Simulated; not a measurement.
RbCaBr3: dielectric-response calculation

System: RbCaBr3 (5 atoms in the cell).
Method: DFT, r2SCAN, plane waves, PAW, no spin polarisation.

The structure derives from a Materials Project entry. The geometry comes from this level: r2SCAN. Figures and captions count atoms from 1; the log counts them from 0 in places.

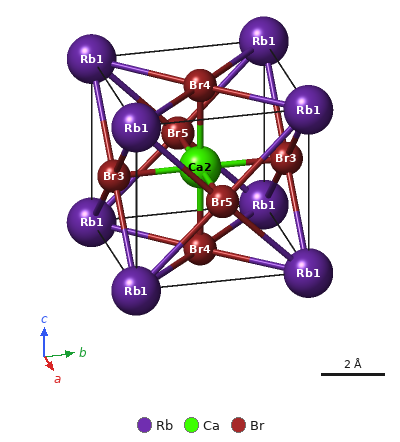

Fig. 1: The structure as given in the input (ball-and-stick view of the cell of the calculation, seen at an oblique angle; atoms are numbered from 1 in the order of the input). An atom can appear more than once, as a periodic image.

Input
```yaml
crystal:
  lattice:
    - [4.013223263, -4.0134484024, 0.003451087]
    - [4.013223263, 4.0134484024, 0.003451087]
    - [-0.0038436763, 0.0, 5.6754555258]
  atoms:
    - { symbol: Rb, position: [0.9985018471, 0.9985018471, 0.9927541787] }
    - { symbol: Ca, position: [0.4990266746, 0.4990266746, 0.4868976944] }
    - { symbol: Br, position: [0.4994519753, 0.998989944, 0.485255863] }
    - { symbol: Br, position: [0.4993085592, 0.4993085592, 0.9865464011] }
    - { symbol: Br, position: [0.998989944, 0.4994519753, 0.485255863] }
kpoints:
  mp_grid: { grid: [4, 4, 4] }
hamiltonian:
  xc: r2scan
scf:
  occupations: { method: fixed }
dielectric: {}
```

Launch command:
```bash
dft run input.yaml --threads 4 --pin off --max-ram 5529MiB --backend cpu --events-out ev --progress --plain --runs-dir out
```

What the program printed
```
Engine: dft, aarch64-unknown-linux-gnu
Pseudopotentials: kind: paw
Pseudopotential: Rb, paw, valence charge 9, recommended cutoff 500 eV (meta_gga), Rb.paw
Pseudopotential: Ca, paw, valence charge 10, recommended cutoff 500 eV (meta_gga), Ca.paw
Pseudopotential: Br, paw, valence charge 7, recommended cutoff 500 eV (meta_gga), Br.paw
Functional definition: r2SCAN
  parameter k0 = 0.174
  parameter k1 = 0.065
  parameter a1 = 4.9479
  exchange = r2scan_x(k0 = k0, k1 = k1, a1 = a1)
  correlation = r2scan_c
Crystal: 5 atoms, lattice volume = 182.828 Å³
Basis set: ecut = 500 eV, 4697 PW (Γ), exchange–correlation on 180×180×180 points (64 copies of the dense FFT grid, shifted against one another)
Bands: 25, of which v1, the nominal top of the filled ones, is band 20 counted from 1 (19 counted from 0)
Symmetry: 2 space group operations
k-points: 36 of 64 (irreducible under 1 space group operation, time reversal used)
Non-local potential: Rb, projectors of the file, l = 0: 3, l = 1: 2, l = 2: 2
Non-local potential: Ca, projectors of the file, l = 0: 3, l = 1: 2, l = 2: 2
Non-local potential: Br, projectors of the file, l = 0: 2, l = 1: 2, l = 2: 2
PAW form: soft (Blöchl's): semilocal exchange-correlation on the pseudo side does not see the compensation charge
PAW frozen core: Rb, regenerated for the run's functional (the file was generated under x = pbe(κ = 0.804, μ = 0.2195149727645171), c = pbe(β = 0.06672455060314922))
PAW frozen core: Ca, regenerated for the run's functional (the file was generated under x = pbe(κ = 0.804, μ = 0.2195149727645171), c = pbe(β = 0.06672455060314922))
PAW frozen core: Br, regenerated for the run's functional (the file was generated under x = pbe(κ = 0.804, μ = 0.2195149727645171), c = pbe(β = 0.06672455060314922))
PAW one-centre angular grid: Rb, 302 points (default); XC on 160 Gauss nodes
PAW one-centre angular grid: Ca, 302 points (default); XC on 160 Gauss nodes
PAW one-centre angular grid: Br, 302 points (default); XC on 160 Gauss nodes
Initial density: superposition of atomic densities (neutral atoms: chi_scale 0, normalization atom), corrected by the library's trained network
Initial wavefunctions: pseudopotential atomic-orbital guess
Functional: x = r2scan, c = r2scan; τ floored in thin density (d = 2e-4 eV/Å³)
SCF iter   1: F=—  HF=-13489.155656 eV  |F-HF|=—  |Δ(HF+E_count)|=         —  Δρ=3.22e-3  dr2=2.48e-2  dr2_τ=1.15e-2  ethr=1.77e-3  ⟨swp⟩=6.6  Hψ=4242  notcnv=0  defer=93
preconditioner: auto → Resta (q_TF=auto, 2.118 Å⁻¹)  ε∞=2.6  [insulator: Δε(μ)=4.883 eV  Ē_g=11.967 eV  n_scr=26 (ndim 8)  ℏωp=15.0 eV  f_vac=0.047  ε∞_Penn≈2.6]
SCF iter   2: F=—  HF=-13489.205096 eV  |F-HF|=—  |Δ(HF+E_count)|=   4.94e-2  Δρ=1.54e-3  dr2=5.03e-3  dr2_τ=2.37e-4  ethr=6.19e-5  ⟨swp⟩=4.4  Hψ=2383  notcnv=0  defer=104
SCF iter   3: F=—  HF=-13489.204326 eV  |F-HF|=—  |Δ(HF+E_count)|=   7.70e-4  Δρ=3.06e-4  dr2=1.36e-4  dr2_τ=3.06e-5  ethr=1.26e-5  ⟨swp⟩=4.6  Hψ=1868  notcnv=0  defer=101
SCF iter   4: F=—  HF=-13489.204374 eV  |F-HF|=—  |Δ(HF+E_count)|=   4.88e-5  Δρ=6.41e-5  dr2=6.51e-6  dr2_τ=2.49e-6  ethr=3.40e-7  ⟨swp⟩=2.1  Hψ=1595  notcnv=0  defer=102
SCF iter   5: F=—  HF=-13489.204374 eV  |F-HF|=—  |Δ(HF+E_count)|=   8.43e-8  Δρ=1.47e-5  dr2=3.01e-7  dr2_τ=6.44e-8  ethr=1.63e-8  ⟨swp⟩=2.1  Hψ=1480  notcnv=0  defer=96
SCF iter   6: F=—  HF=-13489.204325 eV  |F-HF|=—  |Δ(HF+E_count)|=   4.93e-5  Δρ=2.01e-6  dr2=7.52e-9  dr2_τ=7.26e-10  ethr=7.51e-10  ⟨swp⟩=2.0  Hψ=1605  notcnv=0  defer=88
SCF iter   7: F=—  HF=-13489.204325 eV  |F-HF|=—  |Δ(HF+E_count)|=   7.29e-9  Δρ=3.88e-7  dr2=3.56e-10  dr2_τ=2.61e-11  ethr=1.88e-11  ⟨swp⟩=2.0  Hψ=1396  notcnv=0  defer=88
SCF iter   8: F=-13489.204325 eV  HF=-13489.204325 eV  |F-HF|=7.28e-12  |Δ(HF+E_count)|=  5.71e-10  Δρ=8.85e-8  dr2=1.54e-11  dr2_τ=2.03e-12  ethr=1.00e-12  ⟨swp⟩=16.1  Hψ=5804  notcnv=0
the search or the solves at the SCF's close seem to have found levels that the self-consistency loop had missed (the run counts 1). By its estimate they hold under 1e-12 electrons; where the run keeps them, the occupations were computed again with them
SCF 1 converged in 8 iterations: F = -13489.204325 eV  dr2 = 1.54e-11
  greatest PAW one-centre occupation: 0.995 electrons in one spin orbital (limit 2), on the Ca atom at site 1 (counted from 0), in its partial waves of l = 0
NSCF: frozen V_eff on 2 k-points
DFPT response loops at Γ: preconditioner auto → none (the input reference at scf.mixing.eps_inf says where Resta's filter doesn't serve); β = 0.50; Broyden in place of MSR1
── the response to a field inside a basis, on 4×4×4 k-points: an SCF that follows is theirs, and a resumed run solves both again ──
Bands: 21, of which v1, the nominal top of the filled ones, is band 20 counted from 1 (19 counted from 0)
k-points: 20 of 64 (time reversal used)
Initial density: handed on by an earlier stage of this run
Initial wavefunctions: pseudopotential atomic-orbital guess (no wavefunctions were taken with the density)
Eigensolver: Dense (20 Hₖ)
SCF iter   1: F=—  HF=-13489.172556 eV  |F-HF|=—  |Δ(HF+E_count)|=         —  Δρ=1.78e-4  dr2=1.10e-5  dr2_τ=1.43e-5  ethr=1.00e-1
preconditioner: auto → Resta (q_TF=auto, 2.118 Å⁻¹)  ε∞=2.8  [insulator: Δε(μ)=5.394 eV  Ē_g=11.230 eV  n_scr=26 (ndim 8)  ℏωp=15.0 eV  f_vac=0.048  ε∞_Penn≈2.8]
SCF iter   2: F=—  HF=-13489.172596 eV  |F-HF|=—  |Δ(HF+E_count)|=   3.97e-5  Δρ=9.45e-5  dr2=3.17e-6  dr2_τ=2.84e-6  ethr=2.74e-8
SCF iter   3: F=-13489.172606 eV  HF=-13489.172606 eV  |F-HF|=1.63e-8  |Δ(HF+E_count)|=   1.02e-5  Δρ=5.20e-6  dr2=6.59e-8  dr2_τ=9.47e-9  ethr=7.92e-9
SCF 1 converged in 3 iterations: F = -13489.172606 eV  dr2 = 6.59e-8
DFPT response loops at Γ: mixed as the last ones told, above
SCF converged after 8 iterations
Free energy (F): -13489.204325 eV
Harris-Foulkes:  -13489.204325 eV  (|F-HF|=7.28e-12)
Internal energy: -13489.204325 eV  (E = F + TS)
E sigma→0 (E₀):  -13489.204325 eV
Fermi energy:    1.475315 eV
--- Per-component energies (eV) ---
  E_band       = -354.991439
  E_kinetic    = 874.655015
  E_local      = -2252.878085  (includes V_loc(G=0)·N_el)
  E_nonlocal   = 444.677825
  E_hartree    = 681.742134
  E_xc         = -1016.423513
  E_vxc        = -692.413141  (∫ρ·V_xc dr)
  E_paw        = -10308.852806  (= ΣΔE_a)
  E_vpaw       = -130.390411  (= ΣTr[D̂ρ^β])
  E_aug_tail   = -0.000005  (compensation charges beyond the density's cutoff)
  E_vtau       = 37.873114  (kinetic-family band-sum trace: ∫τ·v_τ [+ j·A + Jᵃ·Aᵃ] dr)
  E_ewald      = -1911.282718
  E_core_change = -0.842174  (= ΣΔE_core)
  E_smearing   = -0.000000  (= −TS)
  E_closure    = 0.000000  (closes the sum)
  Σ components = -13489.204325   (vs F -13489.204325, Δ=0.00e0)
--- Band table (eV; the first three rows and the last of 36) ---
  k-point 0: bands = ["-38.9573", "-24.6258", "-19.1164", "-19.1163", "-19.1163", "-12.0429", "-11.6848", "-11.6846", "-8.1262", "-8.1262", "-8.1262", "-0.3749", "-0.3749", "-0.3745", "0.8839", "0.8842", "0.8842", "1.1724", "1.1725", "1.1729", "6.2957", "6.8368", "6.8374", "6.8374", "8.1390"]
  k-point 1: bands = ["-38.9572", "-24.6257", "-19.1269", "-19.1162", "-19.1162", "-11.9887", "-11.6869", "-11.6833", "-8.1246", "-8.1246", "-8.1202", "-0.4457", "-0.2916", "-0.2915", "0.6935", "0.7490", "0.7491", "0.8062", "1.0907", "1.0910", "6.9095", "6.9557", "7.3431", "7.3431", "8.2014"]
  k-point 2: bands = ["-38.9572", "-24.6256", "-19.1375", "-19.1161", "-19.1161", "-11.9341", "-11.6888", "-11.6818", "-8.1230", "-8.1230", "-8.1143", "-0.5000", "-0.1747", "-0.1746", "0.2727", "0.5538", "0.5539", "0.7320", "1.0452", "1.0456", "6.9896", "7.9668", "7.9730", "7.9731", "8.2073"]
  k-point 35: bands = ["-38.9571", "-24.6251", "-19.1369", "-19.1369", "-19.1369", "-11.6825", "-11.6825", "-11.6820", "-8.1400", "-8.1398", "-8.1398", "-1.4359", "-0.2446", "-0.2444", "-0.2443", "0.0550", "0.0551", "1.4747", "1.4753", "1.4753", "7.7635", "8.5018", "8.5027", "8.5028", "8.6970"]
--- Dielectric response (ions clamped): 3 representative field directions + reference, inside a basis on a mesh of 64 k-points (Σ response iterations 15) ---
  ε∞ (high-frequency dielectric tensor):
        2.763862    -0.000000     0.000022
       -0.000000     2.763923    -0.000000
        0.000022    -0.000000     2.763855
  Born effective charges Z* (e; rows j = field, columns β = displacement):
    site 0:
         1.28386   -0.00000    0.00014
        -0.00000    1.28333   -0.00000
         0.00016   -0.00000    1.28288
    site 1:
         2.42058   -0.00000    0.00074
        -0.00000    2.41960   -0.00000
         0.00050   -0.00000    2.41864
    site 2:
        -1.42160   -0.56021   -0.00073
        -0.56012   -1.42124   -0.00086
        -0.00069   -0.00064   -0.86023
    site 3:
        -0.86124    0.00000    0.00058
         0.00000   -0.86045    0.00000
         0.00072    0.00000   -1.98106
    site 4:
        -1.42160    0.56021   -0.00073
         0.56012   -1.42124    0.00086
        -0.00069    0.00064   -0.86023
  Z* charge neutrality: 6.251e-3 e pre-enforcement
  solved inside a basis spanned on kpoints, on 4×4×4 k-points, its susceptibility summed on 8×8×8: ε∞ is read to err by 7.8e-3, Z* by 1.5e-2 e (field_mesh: kpoints solves on kpoints); Z* is corrected for what the basis lacks
```

Summary

| quantity | value |
| --- | --- |
| outcome | converged |
| space group (tolerance 0.01 Å) | Cm (8) |
| electrons treated | 40 |
| free energy | −13489.2043 eV |
| Fermi energy | 1.475 eV |
| gap on the k-point mesh | 4.82 eV |
| ε∞ (xx, yy, zz) | 2.76, 2.76, 2.76 |
| Born charges (mean of the diagonal) | Ca2 (2.42 e); Rb1 (1.28 e); all 3 Br atoms (−1.23 e) |
| hardware | 4 threads of Arm Neoverse V2, 24 GiB of memory available, shared host |
| wall time | 2.2 min (CPU time 8.4 min) |
| peak memory | 2.2 GiB |
